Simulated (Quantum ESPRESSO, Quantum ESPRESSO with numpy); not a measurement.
# PbSe: band edges, effective masses and transport, part 2 of 2

Aim: where do the bands of PbSe have their extrema, how heavy are electrons and holes, and what Seebeck coefficient follows?

Quantum ESPRESSO 7.5; DFT PBEsol, scalar-relativistic, plane waves, GBRV ultrasoft pseudopotentials.

So far. Step 6 (Bands along a path): The path shows a direct gap of 0.17 eV (valence top at L, conduction bottom at L). Step 9 (Effective masses): The refined gap is 0.166 eV, within a few meV of the value on the ground-state mesh. Spin–orbit coupling is left out, and with these heavy atoms it can move the edges and change the masses.

## Step 10: Transport from the interpolated bands

Boltzmann transport with one relaxation time: doping only moves the chemical potential, and τ drops out of the Seebeck and Hall coefficients.

This step: DFT PBEsol, scalar-relativistic, plane waves, GBRV ultrasoft pseudopotentials (Quantum ESPRESSO with numpy post-processing).

Numbers from this step:

* hole density-of-states mass at 300 K: 0.27 m_e, all valleys
* electron density-of-states mass at 300 K: 0.29 m_e, all valleys; rough where light
* gap used: 0.166 eV

Rigid bands, constant relaxation time; rows that the mesh does not resolve are left out; x, y and z agree. Transport, by row, the first 40 of 44 rows:

| T (K) | doping (cm^-3, + holes) | mu - E_VBM (eV) | S x (uV/K) | sigma/tau x (1/(Ω m s)) | kappa_e/tau x (W/(m K s)) | S² sigma/tau x (W/(m K² s)) | R_H, B along z (cm³/C) | Lorenz number (1e-8 V²/K²) | conductivity mass (m_e) | minority/majority carriers | mean S with tau ~ 1/DOS (uV/K) |
| --- | --- | --- | --- | --- | --- | --- | --- | --- | --- | --- | --- |
| 300 | -1.00e21 | 0.7379 | -25.9 | 9.81e19 | 7.19e14 | 6.59e10 | -0.00378 | 2.44 | 0.287 | 1.40e-15 | -4.1 |
| 300 | -3.00e20 | 0.5069 | -40 | 3.58e19 | 2.62e14 | 5.71e10 | -0.0166 | 2.44 | 0.237 | 3.60e-11 | -10.1 |
| 300 | -1.00e20 | 0.368 | -57.7 | 1.46e19 | 1.05e14 | 4.86e10 | -0.0557 | 2.4 | 0.193 | 2.30e-8 | -16.3 |
| 300 | -3.00e19 | 0.2681 | -95.1 | 5.41e18 | 3.63e13 | 4.89e10 | -0.202 | 2.24 | 0.156 | 3.70e-6 | -34.7 |
| 300 | -3.00e18 | 0.1654 | -241.5 | 6.48e17 | 4.16e12 | 3.78e10 | -2.07 | 2.14 | 0.131 | 0.0019 | -174.4 |
| 300 | -1.00e18 | 0.1334 | -310.7 | 2.28e17 | 2.67e12 | 2.20e10 | -5.76 | 3.9 | 0.126 | 0.02 | -247.8 |
| 300 | 1.00e18 | 0.0296 | 305.6 | 2.46e17 | 2.66e12 | 2.30e10 | 5.78 | 3.61 | 0.117 | 0.02 | 247.2 |
| 300 | 3.00e18 | -0.0028 | 234 | 6.99e17 | 4.40e12 | 3.83e10 | 2.05 | 2.1 | 0.121 | 0.0019 | 175.7 |
| 300 | 3.00e19 | -0.1081 | 91 | 5.69e18 | 3.85e13 | 4.71e10 | 0.2 | 2.25 | 0.148 | 3.20e-6 | 32.3 |
| 300 | 1.00e20 | -0.2063 | 59.5 | 1.46e19 | 1.11e14 | 5.18e10 | 0.0541 | 2.53 | 0.193 | 2.20e-8 | 3.8 |
| 300 | 3.00e20 | -0.3206 | 61.4 | 3.45e19 | 2.93e14 | 1.30e11 | 0.0147 | 2.83 | 0.245 | 8.70e-11 | -10.1 |
| 300 | 1.00e21 | -0.4431 | 59.9 | 1.04e20 | 7.14e14 | 3.74e11 | 0.00372 | 2.28 | 0.27 | 2.30e-13 | 16.3 |
| 600 | -1.00e21 | 0.7279 | -52.2 | 9.72e19 | 1.43e15 | 2.65e11 | -0.00372 | 2.45 | 0.29 | 9.80e-9 | -9.2 |
| 600 | -3.00e20 | 0.4931 | -78.8 | 3.52e19 | 5.10e14 | 2.18e11 | -0.0165 | 2.41 | 0.24 | 3.10e-6 | -21.5 |
| 600 | -1.00e20 | 0.3477 | -114.3 | 1.40e19 | 1.98e14 | 1.82e11 | -0.0557 | 2.36 | 0.202 | 1.50e-4 | -41.3 |
| 600 | -3.00e19 | 0.2371 | -172.5 | 4.90e18 | 7.37e13 | 1.46e11 | -0.196 | 2.51 | 0.173 | 0.0043 | -87.3 |
| 600 | -1.00e19 | 0.1646 | -211.9 | 1.92e18 | 5.58e13 | 8.64e10 | -0.495 | 4.84 | - | 0.049 | -128 |
| 600 | -3.00e18 | 0.113 | -135.4 | 1.04e18 | 7.69e13 | 1.91e10 | -0.515 | 12.3 | - | 0.32 | -86.1 |
| 600 | -1.00e18 | 0.0924 | -47.3 | 9.23e17 | 8.46e13 | 2.07e9 | -0.189 | 15.3 | - | 0.67 | -30.4 |
| 600 | -1.00e17 | 0.0827 | 2.3 | 9.10e17 | 8.58e13 | 4870000 | 0.0245 | 15.7 | - | 0.96 | 1.2 |
| 600 | 1.00e17 | 0.0805 | 13.6 | 9.10e17 | 8.58e13 | 1.67e8 | 0.0733 | 15.7 | - | 0.96 | 8.3 |
| 600 | 1.00e18 | 0.0707 | 62.7 | 9.30e17 | 8.46e13 | 3.65e9 | 0.282 | 15.2 | - | 0.67 | 39.6 |
| 600 | 3.00e18 | 0.0502 | 147.9 | 1.06e18 | 7.72e13 | 2.32e10 | 0.577 | 12.1 | - | 0.32 | 93.4 |
| 600 | 1.00e19 | -0.0013 | 218.4 | 1.98e18 | 5.99e13 | 9.42e10 | 0.504 | 5.05 | - | 0.05 | 129.8 |
| 600 | 3.00e19 | -0.0728 | 181.7 | 4.98e18 | 8.91e13 | 1.64e11 | 0.196 | 2.98 | 0.171 | 0.0044 | 83.1 |
| 600 | 1.00e20 | -0.1755 | 138.1 | 1.37e19 | 2.50e14 | 2.62e11 | 0.0539 | 3.04 | 0.206 | 1.80e-4 | 25.5 |
| 600 | 3.00e20 | -0.2887 | 125.9 | 3.41e19 | 6.05e14 | 5.41e11 | 0.0148 | 2.95 | 0.248 | 6.80e-6 | -4.2 |
| 600 | 1.00e21 | -0.4259 | 98.7 | 9.92e19 | 1.33e15 | 9.66e11 | 0.00352 | 2.23 | 0.284 | 1.40e-7 | 10.1 |
| 900 | -1.00e21 | 0.7108 | -79 | 9.56e19 | 2.12e15 | 5.97e11 | -0.0036 | 2.47 | 0.295 | 3.50e-6 | -15.4 |
| 900 | -3.00e20 | 0.47 | -115.9 | 3.42e19 | 7.52e14 | 4.60e11 | -0.0161 | 2.44 | 0.247 | 2.60e-4 | -36.4 |
| 900 | -1.00e20 | 0.3145 | -161 | 1.33e19 | 3.26e14 | 3.44e11 | -0.0535 | 2.73 | 0.213 | 0.0057 | -67.5 |
| 900 | -3.00e19 | 0.1934 | -181.6 | 5.12e18 | 2.74e14 | 1.69e11 | -0.139 | 5.95 | - | 0.082 | -93.6 |
| 900 | -1.00e19 | 0.1285 | -101.4 | 3.29e18 | 3.56e14 | 3.38e10 | -0.126 | 12 | - | 0.38 | -62.1 |
| 900 | -3.00e18 | 0.1004 | -26 | 3.00e18 | 3.86e14 | 2.03e9 | -0.0557 | 14.3 | - | 0.74 | -27.6 |
| 900 | -1.00e18 | 0.0921 | -0.7 | 2.97e18 | 3.90e14 | 1320000 | -0.0288 | 14.6 | - | 0.9 | -15.9 |
| 900 | -1.00e17 | 0.0883 | 10.9 | 2.96e18 | 3.92e14 | 3.55e8 | -0.0163 | 14.7 | - | 0.99 | -10.5 |
| 900 | 1.00e17 | 0.0875 | 13.5 | 2.96e18 | 3.92e14 | 5.42e8 | -0.0136 | 14.7 | - | 0.99 | -9.3 |
| 900 | 1.00e18 | 0.0838 | 25.2 | 2.96e18 | 3.92e14 | 1.88e9 | -0.00102 | 14.7 | - | 0.91 | -3.9 |
| 900 | 3.00e18 | 0.0755 | 50.7 | 2.98e18 | 3.92e14 | 7.67e9 | 0.0263 | 14.6 | - | 0.74 | 8.1 |
| 900 | 1.00e19 | 0.0479 | 128.1 | 3.24e18 | 3.76e14 | 5.33e10 | 0.101 | 12.9 | - | 0.38 | 46.1 |

Mean of the diagonal. Table of Seebeck coefficient by p-type doping:

| p-type doping (cm^-3) | 300 K (μV/K) | 600 K (μV/K) | 900 K (μV/K) |
| --- | --- | --- | --- |
| 1.0e17 | - | 13.6 | 13.5 |
| 1.0e18 | 306 | 62.7 | 25.2 |
| 3.0e18 | 234 | 148 | 50.7 |
| 1.0e19 | - | 218 | 128 |
| 3.0e19 | 91 | 182 | 218 |
| 1.0e20 | 59.5 | 138 | 213 |
| 3.0e20 | 61.4 | 126 | 179 |
| 1.0e21 | 59.9 | 98.7 | 133 |

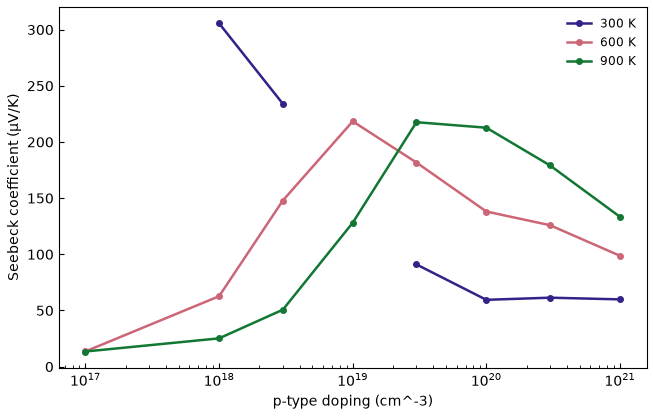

Seebeck coefficient against p-type doping.

The density of states has structure finer than the step of the table below, so its rows give means over 0.2 eV, whole bins alone (the curve runs from -1.5 to 1.66 eV). Peaks (eV: height): -0.84: 3.30.

Density of states against energy, zero at the valence-band maximum; means over each step:

| energy (eV) | density of states (states/eV/cell) |
| --- | --- |
| -1.4 | 1.09 |
| -1.2 | 1.02 |
| -1.0 | 1.46 |
| -0.8 | 1.89 |
| -0.6 | 0.795 |
| -0.4 | 0.378 |
| -0.2 | 0.0590 |
| 0.0 | 0.00635 |
| 0.2 | 0.0117 |
| 0.4 | 0.0678 |
| 0.6 | 0.156 |
| 0.8 | 0.291 |
| 1.0 | 0.540 |
| 1.2 | 0.793 |
| 1.4 | 0.991 |

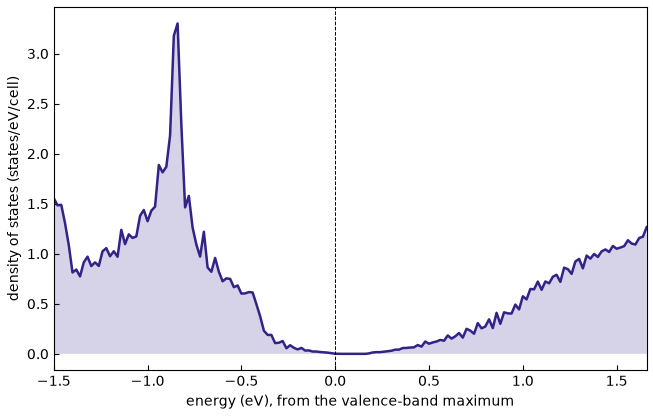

Density of states against energy.

The hot, lightly doped rows show conduction by both carriers. Its onset is set by the gap, which a semilocal level does not get right.

Settings: bands on 18×18×18 points, 1247 star functions (5 a point), sums on 108×108×108; no shift of the gap.

The thermal density-of-states mass of electrons, 0.29 mₑ, agrees with 0.26 mₑ from the curvature and the valley count.

## Step 11: Summary of results

```json
{
  "gap": "0.166 eV, direct",
  "valence-band maximum": "L",
  "conduction-band minimum": "L",
  "electron masses (mₑ)": "0.0826, 0.116, 0.116",
  "electron valleys": "4",
  "hole masses (mₑ)": "0.0914, 0.0941, 0.0941",
  "hole valleys": "4"
}
```

What this shows: PbSe has a direct gap of 0.17 eV at this level, from L to L, with conductivity masses of 0.10 mₑ (from the curvature) for electrons and 0.093 mₑ for holes. It turns non-parabolic quickly (1.6 per eV), so the mass rises with filling. At 1e20 cm⁻³ and 300 K the power factor over τ is about equal for electrons and holes. At low doping and high temperature, carriers excited across this gap cut the Seebeck coefficient and raise the Lorenz number. Semilocal functionals usually give gaps that are too small, and light masses that are too light along with them. Spin–orbit coupling is left out, which can shift and split bands of the heavier elements.

Calculation against experiment:

```
                 quantity  measured  PBEsol GBRV ultrasoft, Quantum ESPRESSO
band gap (least gap) (eV)      0.24                          0.17 (-0.07 eV)
```

Measured values from pmc:9296461 (2022).

How well it matches: The band gap is off by -0.07 eV. An optical gap can lie under the band gap by the exciton's binding. Spin-orbit coupling, left out here, can change the gap with such heavy elements. Zero-point and thermal motion shift the measured gap.

Measured cost of this study's runs, whether or not they are used above (Quantum ESPRESSO's pw.x, PBEsol, PbSe, 2 atoms, cutoff 40 Ry), all on 4 MPI ranks of Arm Neoverse V1, shared host:

| run | k-mesh | dense mesh | runs | wall time |
| --- | --- | --- | --- | --- |
| SCF | 6×6×6 | – | 1 | 3.9 s |
| cell relaxation | 8×8×8 | – | 1 | 32 s |
| SCF | 8×8×8 | – | 1 | 7.5 s |
| states at fixed density | 18×18×18 | 18×18×18 | 1 | 59 s |
| bands at fixed density | – | – | 4 | 5 to 36 s each |

Each time is that of one step. Some steps read the files of earlier runs, which need not all be listed here.

[Launcher and loader lines and one remark on files are left out of these logs.]

[Logs are printed without paths, hosts, clocks, repeated set-up lines and the standing remarks that a program may print on its own settings, such as how far it seeks lower states.]

[Hosts, paths, dates, database ids (printed as entryN), source tags and the programs' standing remarks are cut or masked in the printed files.]
